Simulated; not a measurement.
# CH₅GaGe: a short trajectory

Aim: follow CH₅GaGe for 30 steps with a Nosé-Hoover thermostat (300 K) and see how far bonds stretch and how energy moves between motion and potential.

Computed with an electronic-structure code, Gaussian basis. Level: r2SCAN/def2-SVP.

## Step 1: The geometry

The structure was relaxed beforehand with PBE0-D4 in a triple-zeta def2 set.

8 atoms, charge 0, spin multiplicity 1.

Atoms are counted from 1 here; the program's logs count them from 0.

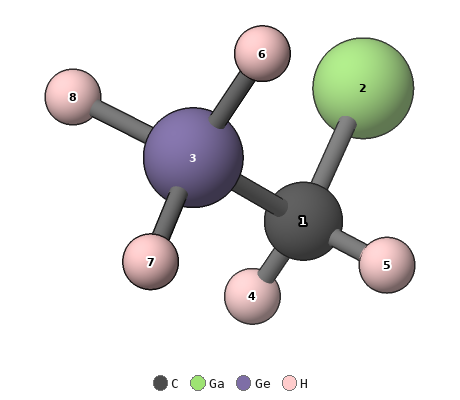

The structure; carbon dark grey, gallium green, germanium purple, hydrogen pink; atoms are numbered from 1 in the order of the file.

Geometry (Å):

```xyz
8

C    -0.3631    0.6208   -0.6799
Ga   -1.0575    2.2908    0.2629
Ge    0.4129   -0.7326    0.4889
H    -1.1895    0.1612   -1.2371
H     0.3976    0.9194   -1.4126
H     1.6034   -0.1388    1.2708
H     0.9202   -1.9747   -0.2712
H    -0.6321   -1.2033    1.5225
```

## Step 2: The run

in.yaml reads:

```yaml
crystal:
  periodic: [false, false, false]
  atoms:
    - {symbol: C, position_ang: [-0.363068, 0.620797, -0.679915]}
    - {symbol: Ga, position_ang: [-1.057478, 2.290808, 0.262879]}
    - {symbol: Ge, position_ang: [0.412857, -0.732604, 0.488872]}
    - {symbol: H, position_ang: [-1.189475, 0.161176, -1.237078]}
    - {symbol: H, position_ang: [0.397621, 0.919416, -1.412598]}
    - {symbol: H, position_ang: [1.603419, -0.138808, 1.270799]}
    - {symbol: H, position_ang: [0.920194, -1.974716, -0.271242]}
    - {symbol: H, position_ang: [-0.632072, -1.203269, 1.522482]}
basis:
  gaussian: {orbitals: def2-SVP}
hamiltonian: {xc: {name: r2SCAN}}
md: {timestep: 1 fs, n_steps: 30, ensemble: nvt_nose_hoover, temperature: 300, initial_velocities: maxwell_boltzmann, seed: 254}
```

On the command line:

```
dft run in.yaml --threads 2 --pin off --events-out ev --progress --plain --max-ram 4352MiB
```

Log:

```text
Functional definition: r2SCAN
  name "r2SCAN"
  cite "Furness, Kaplan, Ning, Perdew & Sun, J. Phys. Chem. Lett. 11, 8208 (2020) doi:10.1021/acs.jpclett.0c02405"
  cite "Furness, Kaplan, Ning, Perdew & Sun, J. Phys. Chem. Lett. 11, 9248 (2020) doi:10.1021/acs.jpclett.0c03077"
  parent r2scan
  parameter k0 = 0.174
  parameter k1 = 0.065
  parameter a1 = 4.9479
  exchange = r2scan_x(k0 = k0, k1 = k1, a1 = a1)
  correlation = r2scan_c
1154 factors; their error is unknown
mean field evaluation 1: about -109990.5939 eV, gradient 5.8e1 eV
mean field evaluation 2: about -109969.0310 eV, gradient 9.5e1 eV
mean field evaluation 4: about -109998.3023 eV, gradient 6.4e0 eV
mean field evaluation 8: about -109998.3769 eV, gradient 5.9e-2 eV
mean field evaluation 16: about -109998.3154 eV, gradient 2.1e-5 eV
mean field -109998.31543135 eV, -4042.3635325660 hartree, gradient 2.1e-5 eV, S^2 0.000000; 0 other end points of the search recorded, 0 dependent functions left out
the calculation of the forces begins
reference -109998.31544243 eV, -4042.3635329732 hartree; 37, 37 occupied and 66, 66 virtual orbitals, 1154 factors
md step     0: t =     0.00 fs  T =   300.0 K  F+E_penalty+E_count = -109998.31543135 eV  E_kin = 0.232668 eV  conserved = -109998.08276335 eV  (27 SCF iters)
these checks for a lower state are left out or cut short: starts, cluster_reference, orbital_swaps, neighbouring_geometries, increment
1154 factors; their error is unknown
mean field -109998.29857562 eV, -4042.3629131292 hartree, gradient 1.0e-5 eV, S^2 0.000000; 0 other end points of the search recorded, 0 dependent functions left out
the calculation of the forces begins
reference -109998.29858669 eV, -4042.3629135362 hartree; 37, 37 occupied and 66, 66 virtual orbitals, 1154 factors
md step     1: t =     1.00 fs  T =   279.1 K  F+E_penalty+E_count = -109998.29857562 eV  E_kin = 0.216445 eV  conserved = -109998.08213056 eV  (29 SCF iters)
these checks for a lower state are left out or cut short: starts, cluster_reference, orbital_swaps, neighbouring_geometries, increment
1154 factors; their error is unknown
mean field -109998.25839623 eV, -4042.3614365641 hartree, gradient 9.9e-6 eV, S^2 0.000000; 0 other end points of the search recorded, 0 dependent functions left out
the calculation of the forces begins
reference -109998.25840731 eV, -4042.3614369711 hartree; 37, 37 occupied and 66, 66 virtual orbitals, 1154 factors
md step     2: t =     2.00 fs  T =   229.5 K  F+E_penalty+E_count = -109998.25839623 eV  E_kin = 0.178021 eV  conserved = -109998.08037875 eV  (29 SCF iters)
[... from here on, the SCF cycles and remarks between the steps are left out ...]
md step     3: t =     3.00 fs  T =   184.1 K  F+E_penalty+E_count = -109998.22170208 eV  E_kin = 0.142758 eV  conserved = -109998.07895779 eV  (29 SCF iters)
md step     4: t =     4.00 fs  T =   169.2 K  F+E_penalty+E_count = -109998.21016304 eV  E_kin = 0.131242 eV  conserved = -109998.07895366 eV  (29 SCF iters)
md step     5: t =     5.00 fs  T =   185.6 K  F+E_penalty+E_count = -109998.22407893 eV  E_kin = 0.143960 eV  conserved = -109998.08018290 eV  (29 SCF iters)
md step     6: t =     6.00 fs  T =   211.0 K  F+E_penalty+E_count = -109998.24502702 eV  E_kin = 0.163679 eV  conserved = -109998.08145789 eV  (30 SCF iters)
md step     7: t =     7.00 fs  T =   221.2 K  F+E_penalty+E_count = -109998.25321136 eV  E_kin = 0.171562 eV  conserved = -109998.08182042 eV  (30 SCF iters)
md step     8: t =     8.00 fs  T =   207.4 K  F+E_penalty+E_count = -109998.24194833 eV  E_kin = 0.160874 eV  conserved = -109998.08131422 eV  (30 SCF iters)
md step     9: t =     9.00 fs  T =   177.2 K  F+E_penalty+E_count = -109998.21771333 eV  E_kin = 0.137392 eV  conserved = -109998.08063238 eV  (29 SCF iters)
md step    10: t =    10.00 fs  T =   143.0 K  F+E_penalty+E_count = -109998.19060816 eV  E_kin = 0.110873 eV  conserved = -109998.08011489 eV  (29 SCF iters)
md step    11: t =    11.00 fs  T =   116.3 K  F+E_penalty+E_count = -109998.16929208 eV  E_kin = 0.090222 eV  conserved = -109998.07951721 eV  (29 SCF iters)
md step    12: t =    12.00 fs  T =   109.3 K  F+E_penalty+E_count = -109998.16325081 eV  E_kin = 0.084736 eV  conserved = -109998.07903017 eV  (29 SCF iters)
md step    13: t =    13.00 fs  T =   129.7 K  F+E_penalty+E_count = -109998.17937319 eV  E_kin = 0.100596 eV  conserved = -109998.07937771 eV  (30 SCF iters)
md step    14: t =    14.00 fs  T =   170.5 K  F+E_penalty+E_count = -109998.21205308 eV  E_kin = 0.132210 eV  conserved = -109998.08056397 eV  (29 SCF iters)
md step    15: t =    15.00 fs  T =   209.4 K  F+E_penalty+E_count = -109998.24329750 eV  E_kin = 0.162435 eV  conserved = -109998.08174769 eV  (29 SCF iters)
md step    16: t =    16.00 fs  T =   224.3 K  F+E_penalty+E_count = -109998.25510165 eV  E_kin = 0.173996 eV  conserved = -109998.08218947 eV  (29 SCF iters)
md step    17: t =    17.00 fs  T =   207.5 K  F+E_penalty+E_count = -109998.24120429 eV  E_kin = 0.160931 eV  conserved = -109998.08156338 eV  (29 SCF iters)
md step    18: t =    18.00 fs  T =   172.1 K  F+E_penalty+E_count = -109998.21208281 eV  E_kin = 0.133484 eV  conserved = -109998.08007991 eV  (29 SCF iters)
md step    19: t =    19.00 fs  T =   146.2 K  F+E_penalty+E_count = -109998.19058015 eV  E_kin = 0.113377 eV  conserved = -109998.07885538 eV  (29 SCF iters)
md step    20: t =    20.00 fs  T =   151.4 K  F+E_penalty+E_count = -109998.19475699 eV  E_kin = 0.117425 eV  conserved = -109998.07915596 eV  (29 SCF iters)
md step    21: t =    21.00 fs  T =   182.7 K  F+E_penalty+E_count = -109998.22028341 eV  E_kin = 0.141678 eV  conserved = -109998.08063471 eV  (29 SCF iters)
md step    22: t =    22.00 fs  T =   214.3 K  F+E_penalty+E_count = -109998.24559190 eV  E_kin = 0.166182 eV  conserved = -109998.08169713 eV  (29 SCF iters)
md step    23: t =    23.00 fs  T =   225.4 K  F+E_penalty+E_count = -109998.25401488 eV  E_kin = 0.174829 eV  conserved = -109998.08176814 eV  (29 SCF iters)
md step    24: t =    24.00 fs  T =   212.1 K  F+E_penalty+E_count = -109998.24299332 eV  E_kin = 0.164497 eV  conserved = -109998.08138174 eV  (29 SCF iters)
md step    25: t =    25.00 fs  T =   181.0 K  F+E_penalty+E_count = -109998.21792237 eV  E_kin = 0.140369 eV  conserved = -109998.08072110 eV  (29 SCF iters)
md step    26: t =    26.00 fs  T =   145.3 K  F+E_penalty+E_count = -109998.18905072 eV  E_kin = 0.112677 eV  conserved = -109998.07978658 eV  (29 SCF iters)
md step    27: t =    27.00 fs  T =   122.7 K  F+E_penalty+E_count = -109998.17058125 eV  E_kin = 0.095167 eV  conserved = -109998.07903951 eV  (29 SCF iters)
md step    28: t =    28.00 fs  T =   127.2 K  F+E_penalty+E_count = -109998.17378860 eV  E_kin = 0.098618 eV  conserved = -109998.07900548 eV  (29 SCF iters)
md step    29: t =    29.00 fs  T =   159.2 K  F+E_penalty+E_count = -109998.19915445 eV  E_kin = 0.123483 eV  conserved = -109998.07976006 eV  (29 SCF iters)
these checks for a lower state are left out or cut short: starts, cluster_reference, orbital_swaps, neighbouring_geometries, increment
1154 factors; their error is unknown
mean field -109998.23495067 eV, -4042.3605749555 hartree, gradient 9.1e-6 eV, S^2 0.000000; 0 other end points of the search recorded, 0 dependent functions left out
the calculation of the forces begins
reference -109998.23496179 eV, -4042.3605753641 hartree; 37, 37 occupied and 66, 66 virtual orbitals, 1154 factors
1154 factors; their error is unknown
mean field evaluation 256: about -109998.2942 eV, gradient 2.3e-1 eV
mean field -109998.23495067 eV, -4042.3605749555 hartree, gradient 9.4e-6 eV, S^2 0.000000; 1 other end points of the search recorded, 0 dependent functions left out
the calculation of the forces begins
reference -109998.23496179 eV, -4042.3605753641 hartree; 37, 37 occupied and 66, 66 virtual orbitals, 1154 factors
md step    30: t =    30.00 fs  T =   204.2 K  F+E_penalty+E_count = -109998.23495067 eV  E_kin = 0.158386 eV  conserved = -109998.08098922 eV  (29 SCF iters)
Total energy: -109998.23496179 eV, -4042.3605753641 hartree
Atom 0 at    -0.437567     0.587351    -0.753000 Å, force    -0.568450    -0.406646     0.010325 eV/Å
Atom 1 at    -1.020195     2.242798     0.274522 Å, force    -0.098762     0.033202    -0.033460 eV/Å
Atom 2 at     0.389289    -0.685838     0.491959 Å, force     0.428064    -0.093144    -0.750267 eV/Å
Atom 3 at    -1.195900     0.079557    -1.403040 Å, force     0.209207     0.208744     0.417441 eV/Å
Atom 4 at     0.341803     0.939917    -1.435454 Å, force     0.444106     0.133409    -0.268850 eV/Å
Atom 5 at     1.314946     0.105470     1.414719 Å, force     0.233962     0.151646     0.188594 eV/Å
Atom 6 at     1.315591    -1.723268    -0.275886 Å, force    -0.571030     0.287972     0.482364 eV/Å
Atom 7 at    -0.669777    -1.288115     1.415116 Å, force    -0.077097    -0.315182    -0.046147 eV/Å
Dipole moment:    -0.066338    -0.018770    -0.190948 e Å
```

Run time: 78 s. Hardware: 2 threads of AMD EPYC 7B13, shared host.

## Step 3: Frames and traces

Every 2 steps, with energies from the start:

```tsv
time (fs)	T (K)	potential (meV)	conserved (meV)	Ge3–H7 (Å)
0.0	300	0.0	0.00	1.542
2.0	230	57.0	2.38	1.481
4.0	169	105.3	3.81	1.464
6.0	211	70.4	1.30	1.504
8.0	207	73.5	1.45	1.572
10.0	143	124.8	2.65	1.625
12.0	109	152.2	3.73	1.637
14.0	170	103.4	2.20	1.604
16.0	224	60.3	0.57	1.539
18.0	172	103.3	2.68	1.478
20.0	151	120.7	3.61	1.465
22.0	214	69.8	1.07	1.508
24.0	212	72.4	1.38	1.575
26.0	145	126.4	2.98	1.624
28.0	127	141.6	3.76	1.629
30.0	204	80.5	1.77	1.589
```

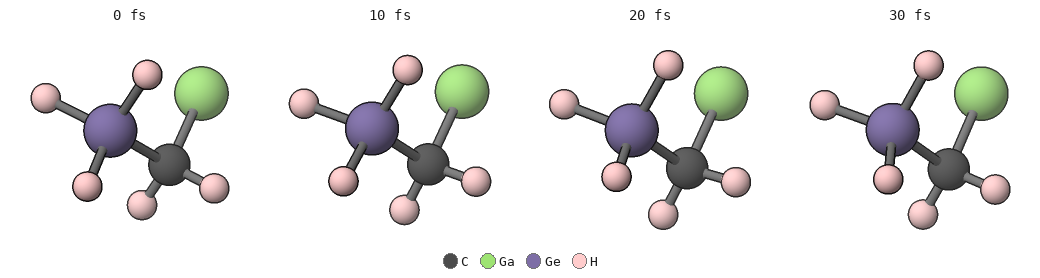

Four frames; sticks are those of the first frame.

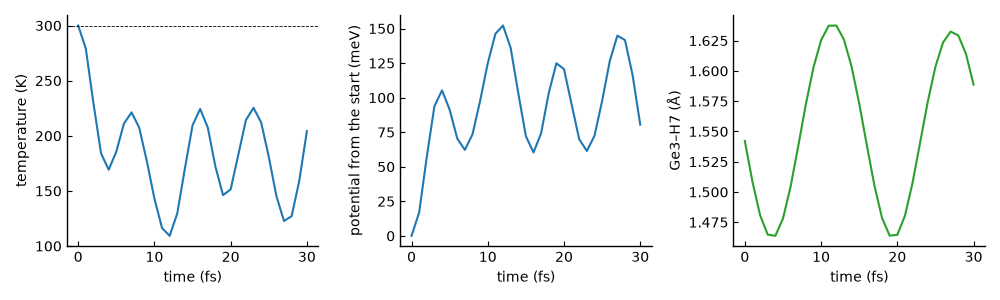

Temperature (the set value dashed), potential energy and the bond that swings most.

Positions (Å) and forces (eV/Å) at 30.0 fs:

```xyz
8

C    -0.438    0.587   -0.753   -0.568   -0.407    0.010
Ga   -1.020    2.243    0.275   -0.099    0.033   -0.033
Ge    0.389   -0.686    0.492    0.428   -0.093   -0.750
H    -1.196    0.080   -1.403    0.209    0.209    0.417
H     0.342    0.940   -1.435    0.444    0.133   -0.269
H     1.315    0.105    1.415    0.234    0.152    0.189
H     1.316   -1.723   -0.276   -0.571    0.288    0.482
H    -0.670   -1.288    1.415   -0.077   -0.315   -0.046
```

## Step 4: Results

| quantity | value |
| --- | --- |
| length | 30 steps of 1.0 fs |
| temperature, first and last frame | 300, 204 K |
| temperature, second half | mean 180 K, from 123 to 225 K |
| swing of the potential | 152 meV |
| largest change of the conserved energy | 3.91 meV |
| range of Ge3–H7 | 1.464 to 1.637 Å |

**Reading.** The temperature starts at 300 K and ranges from 109 to 300 K; in so small a system it swings widely. The conserved energy moves by 3.91 meV, 2.6 % of the potential's swing, so the step is short enough for this stretch. Ge3–H7 swings most, by 0.17 Å; no bond breaks. A run of 30 fs gives no averages.
